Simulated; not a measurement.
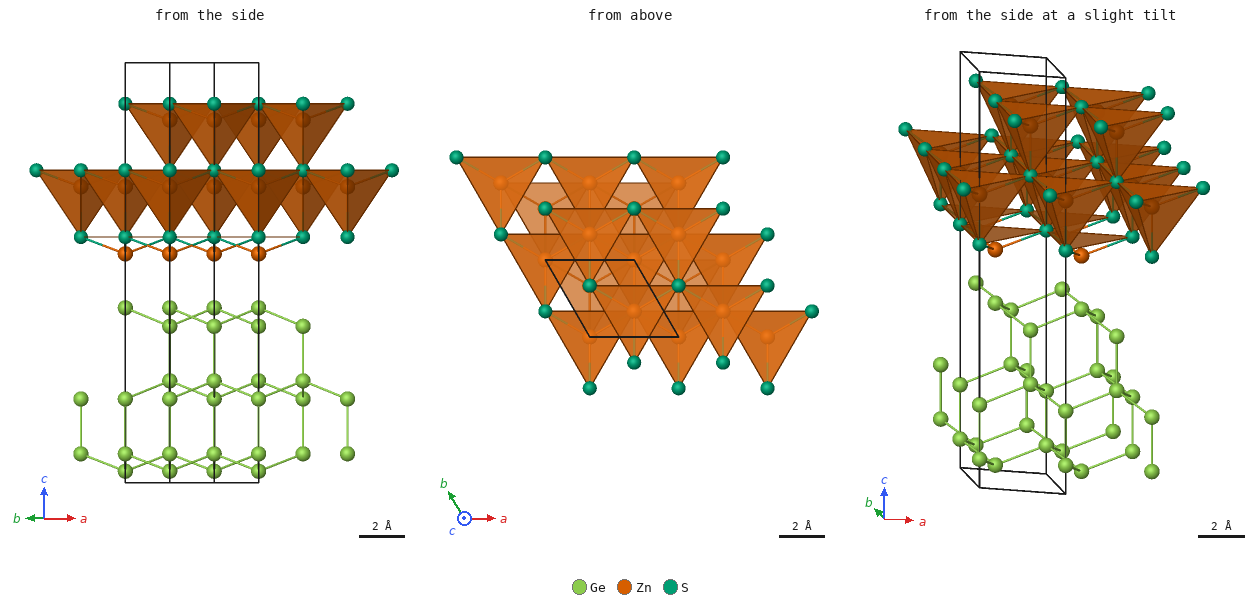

A polyhedral picture of a periodic stack of two materials, seen from the side, from above and from the side at a slight tilt; the box is the simulation cell in a reduced setting, and 2×2 cells are drawn in the plane (a layer on the cell's face shows at both ends).

### Describe the two parts of the stack.

Ge (1 1 1) (Fd-3m, 6 atoms) and ZnS (1 1 1) (F-43m, 6 atoms).

### Give the in-plane cell and the period of the stack.

The in-plane vectors are 4.01 and 4.01 Å long, those of Ge, to which ZnS is strained; the stack repeats after 19.0 Å.

The atoms and the stacking vector were relaxed with the program, DFT PBEsol, scalar-relativistic, plane waves, PAW, the in-plane cell held. The two parents, named as they started, are listed structures, not always the stable forms, and thin layers can change their stacking on relaxation.

Run time: the PBEsol cell relaxation behind this (12 atoms in its input) needed 2.6 min of wall time on 2 threads of Intel Xeon 6975P-C (Granite Rapids), with a peak memory of 1.2 GiB. The host was shared, so the time is rough. The program was a development build.
